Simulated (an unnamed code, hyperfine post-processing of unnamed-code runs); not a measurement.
# 7Li NMR of paramagnetic Li3MnPCO7, part 2 of 2

Aim: the shifts that the unpaired electrons of Mn give to the NMR lines of 7Li, 31P and 13C in Li3MnPCO7 at 340 K.

DFT, PBEsol+U, plane-wave PAW, default files, collinear spin, scalar-relativistic.

So far, absolute magnetization (μB): step 2 (saturated spin state) 10.0.

## (3) Spin flips

Above the ordering point the moments are not free: their couplings set the Weiss constant, which scales every shift. Reversing one ion measures these couplings, and shows at once how much of each shift that ion sends.

File input.yaml:

```yaml
crystal:
  lattice:
    - [5.194508, 0.0, 0.0]
    - [0.019642, 6.719945, 0.0]
    - [0.242614, 1.579357, 8.634493]
  atoms:
    - { symbol: Mn, position: [0.8574124429, 0.7479497099, 0.6258140887], spin: -4.2 }
    - { symbol: Mn, position: [0.1425875571, 0.2520502901, 0.3741859113], spin: 4.2 }
    - { symbol: P, position: [0.6541336107, 0.2477420504, 0.564462271] }
    - { symbol: P, position: [0.3458663893, 0.7522579496, 0.435537729] }
    - { symbol: O, position: [0.2342087453, 0.2880864788, 0.9105351477] }
    - { symbol: O, position: [0.0428524462, 0.8017211368, 0.888624344] }
    - { symbol: O, position: [0.6459916493, 0.7047186547, 0.8470586068] }
    - { symbol: O, position: [0.7423795777, 0.4175427036, 0.6512867103] }
    - { symbol: O, position: [0.8154596939, 0.0615816025, 0.6351273496] }
    - { symbol: O, position: [0.3609470506, 0.2044582698, 0.5889085861] }
    - { symbol: O, position: [0.2727015089, 0.6971554691, 0.6123604806] }
    - { symbol: O, position: [0.7272984911, 0.3028445309, 0.3876395194] }
    - { symbol: O, position: [0.6390529494, 0.7955417302, 0.4110914139] }
    - { symbol: O, position: [0.1845403061, 0.9384183975, 0.3648726504] }
    - { symbol: O, position: [0.2576204223, 0.5824572964, 0.3487132897] }
    - { symbol: O, position: [0.3540083507, 0.2952813453, 0.1529413932] }
    - { symbol: O, position: [0.9571475538, 0.1982788632, 0.111375656] }
    - { symbol: O, position: [0.7657912547, 0.7119135212, 0.0894648523] }
    - { symbol: C, position: [0.822993409, 0.7405031364, 0.944502117] }
    - { symbol: C, position: [0.177006591, 0.2594968636, 0.055497883] }
    - { symbol: Li, position: [0.4624742817, 0.4785101192, 0.7911787994] }
    - { symbol: Li, position: [0.3466676569, 0.8667901506, 0.7734096391] }
    - { symbol: Li, position: [0.0406997544, 0.223463925, 0.746634735] }
    - { symbol: Li, position: [0.9593002456, 0.776536075, 0.253365265] }
    - { symbol: Li, position: [0.6533323431, 0.1332098494, 0.2265903609] }
    - { symbol: Li, position: [0.5375257183, 0.5214898808, 0.2088212006] }
magnetization:
  spin_polarized: true
kpoints:
  mp_grid: { grid: [4, 3, 3] }
scf:
  lower_state_search: "off"
  occupations: { method: fermi_dirac, width: 0.02 }
hamiltonian:
  xc: pbesol
  hubbard: [{ species: Mn, l: d, u_eff: 3.9 }]
output:
  efg:
    contact_densities: true
    quadrupole_moments_barn: { Mn: 0.33, O: -0.02558, Li: -0.0401 }
  forces: false
```

The run is started by

```sh
$ dft run input.yaml --threads 4 --pin off --max-ram 16384MiB --backend cpu --events-out ev --progress --plain --runs-dir out
```

Output:

```text
[a pick of lines, long numbers rounded; other set-up, energy and force rows are left out]
[...]
atom   1  Mn V_zz =    -1.314037   η = 0.3978   by run symmetry: allowed   C_q = -10.4852 MHz
[...]
atom   2  Mn V_zz =    -1.314038   η = 0.3978   by run symmetry: allowed   C_q = -10.4852 MHz
[...]
atom   3  P  V_zz =    -0.578873   η = 0.7319   by run symmetry: allowed
[...]
atom   4  P  V_zz =    -0.578877   η = 0.7319   by run symmetry: allowed
[...]
atom   5  O  V_zz =   +11.843377   η = 0.9399   by run symmetry: allowed   C_q = -7.3254 MHz
[...]
atom   6  O  V_zz =   -11.476952   η = 0.9577   by run symmetry: allowed   C_q = +7.0987 MHz
[...]
atom   7  O  V_zz =   +12.180442   η = 0.4897   by run symmetry: allowed   C_q = -7.5339 MHz
[...]
atom   8  O  V_zz =    +8.914046   η = 0.0471   by run symmetry: allowed   C_q = -5.5135 MHz
[...]
atom  16  O  V_zz =   +12.180443   η = 0.4897   by run symmetry: allowed   C_q = -7.5339 MHz
[...]
atom  17  O  V_zz =   -11.476952   η = 0.9577   by run symmetry: allowed   C_q = +7.0987 MHz
[...]
atom  18  O  V_zz =   +11.843347   η = 0.9399   by run symmetry: allowed   C_q = -7.3254 MHz
[...]
atom  19  C  V_zz =    +2.360234   η = 0.3765   by run symmetry: allowed
[...]
atom  20  C  V_zz =    +2.360234   η = 0.3765   by run symmetry: allowed
[...]
atom  21  Li V_zz =    -0.181389   η = 0.4682   by run symmetry: allowed   C_q = +0.1759 MHz
[...]
atom  22  Li V_zz =    +0.143060   η = 0.5247   by run symmetry: allowed   C_q = -0.1387 MHz
[...]
atom  23  Li V_zz =    -0.258440   η = 0.4088   by run symmetry: allowed   C_q = +0.2506 MHz
[...]
atom  24  Li V_zz =    -0.258440   η = 0.4088   by run symmetry: allowed   C_q = +0.2506 MHz
[...]
atom  25  Li V_zz =    +0.143060   η = 0.5247   by run symmetry: allowed   C_q = -0.1387 MHz
[...]
atom  26  Li V_zz =    -0.181388   η = 0.4682   by run symmetry: allowed   C_q = +0.1759 MHz
[...]
Occupation matrices written to <dir>
```

Elapsed: 63 s, on 4 threads of Arm Neoverse V1, shared host; peak memory 1.7 GiB; 4.1 min of CPU time.

The parallel state has -18795.4204 eV at zero smearing. Each flip reverses one ion with all its periodic images. It gives an energy and, by half the change of the contact field, the share of that set of ions in each shift at 340 K (ppm; atoms of one site can get unlike shares):

```csv
atom reversed,energy (eV),change (meV),Li(1),Li(2),Li(3),P,C,O(1),O(2)
Mn1,-18795.4230,-2.7,-0.1 / 18,-52 / 21,6.5 / 68,3820 / 7450,1.6 / 689,47 / 302,0.8 / 3780
```

In mean-field theory Θ = ΔE (S + 1) / (6 S k_B): Θ = -7 K. Couplings between an ion and its own images are missing, but in this cell they lie beyond the nearest magnetic neighbours. Θ = 0 is used for the shifts.

## (4) The ladder of functionals

Spin transfer to the ligands hangs on how far the functional delocalises the open shell, so other levels show how much the fields depend on it.

Contact fields (T) with all moments parallel; times on 4 threads of Arm Neoverse V1, shared host.

```csv
level,moment (μB),time,Li(1),Li(2),Li(3),P,C,O(1)
PBEsol +U Mn 3.9 eV,10.00,46 s,0.00384,-0.00663,0.0162,2.45,0.150,0.0756
PBEsol +U Mn 5 eV,10.00,37 s,0.00357,-0.00618,0.0146,2.32,0.151,0.0609
PBEsol +U Mn 3 eV,10.00,37 s,0.00416,-0.00693,0.0177,2.56,0.149,0.0890
```

## (5) Shifts at temperature

The shift is δ = B · g μB (S + 1) / (3 k_B (T − Θ)) with g = 2; at 340 K and Θ = 0 K one tesla gives 4610 ppm. The anisotropy is a sum over point dipoles on the Mn ions, scaled alike; on atoms bound to Mn, spin in their own p shell adds an anisotropy that this leaves out.

```csv
site,nucleus,δ_iso (ppm),reduced anisotropy (ppm),asymmetry
Li(1),7Li,18,1190,0.49
Li(2),7Li,-31,1320,0.63
Li(3),7Li,75,-1010,0.45
P,31P,11300,-1410,0.68
C,13C,691,2310,0.02
O(1),17O,349,938,0.23
O(2),17O,3790,2500,0.09
O(3),17O,9690,4150,0.13
O(4),17O,14400,3470,0.28
O(5),17O,16600,3880,0.44
O(6),17O,10600,3180,0.17
O(7),17O,8710,4960,0.25
```

The reduced anisotropy is δ_zz − δ_iso, with zz the principal value farthest from δ_iso. The Weiss constant adds its own doubt: exchange couplings from semilocal functionals with a U can miss even their sign, and a Θ lower by 100 K would lower every shift by 23 %.

7Li MAS at 2.35 T (38.9 MHz), 62.5 kHz, 340 K; contact and dipolar shift alone, no orbital or quadrupolar part; lines under 1.5 % of the strongest are left out. Lines of the NMR spectrum (strongest = 100):

```csv
position (ppm),label,intensity
-1637.7,Li(2) -1,5.3
-1589.5,Li(1) -1,4.2
-1532.4,Li(3) -1,2.7
-30.6,Li(2) centre,95
17.7,Li(1) centre,97
74.8,Li(3) centre,100
1576.6,Li(2) +1,4.7
1624.8,Li(1) +1,3.7
1682.0,Li(3) +1,3.1
```

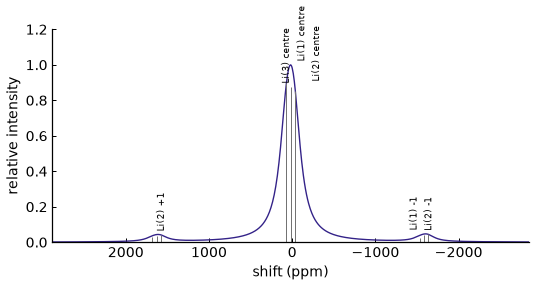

The NMR spectrum, broadened with Lorentzians of width 201 ppm; bars mark the lines.

## (6) Summary of results

```json
{
  "spin of Mn": "2.50",
  "Weiss constant, mean field (rough, not used)": "-7 K",
  "7Li contact shift at 340 K, Θ = 0 K": "18, -31, 75 ppm",
  "31P contact shift at 340 K, Θ = 0 K": "11300 ppm",
  "13C contact shift at 340 K, Θ = 0 K": "691 ppm",
  "17O contact shift at 340 K, Θ = 0 K": "349, 3790, 9690, 14400, 16600, 10600, 8710 ppm"
}
```

At 340 K the Mn moments shift 7Li on Li(1) by 18 ppm, 7Li on Li(2) by -31 ppm, 7Li on Li(3) by 75 ppm, 31P on P by 11300 ppm, 13C on C by 691 ppm and 17O on O(1) by 349 ppm, scaled with a pure Curie law. No measured Weiss constant is at hand, and the one from single flips is too rough to scale with, so the shifts are given for a pure Curie law; each 30 K of Θ would move them by about 9 %. Over the levels shown that keep the moment, the field at Li(1) runs from 0.00357 T (PBEsol +U Mn 5 eV) to 0.00416 T (PBEsol +U Mn 3 eV). 1 further run of this session (trial settings, or flips that did not finish) is not shown. The shift of Li(2) is negative: the spin density at the nucleus is opposite to the Mn moments, the mark of spin polarisation outweighing delocalisation. All this holds only well above the ordering temperature and the strongest exchange, neither of which is computed. The orbital (chemical) shift and the pseudocontact shift from g anisotropy are not included. For anions bound to the magnetic ion the point-dipole anisotropy lacks the spin in their own p orbitals, and their lines are broad and relax fast. On O(1) total and valence fields differ by over a quarter of the total (by up to 0.56 times the total); that core part hangs on the functional and on the program's treatment of the cores, and where it exceeds the total neither size nor sign of the shift is settled. The dipole sum is for a spherical crystallite; bulk susceptibility, which broadens real lines, and quadrupolar couplings are left out.

[Logs are printed without paths, hosts, clocks, repeated set-up lines and the standing remarks that a program may print on its own settings, such as how far it seeks lower states.]

[Hosts, paths, dates, database ids (printed as entryN), source tags and the programs' standing remarks are cut or masked in the printed files.]
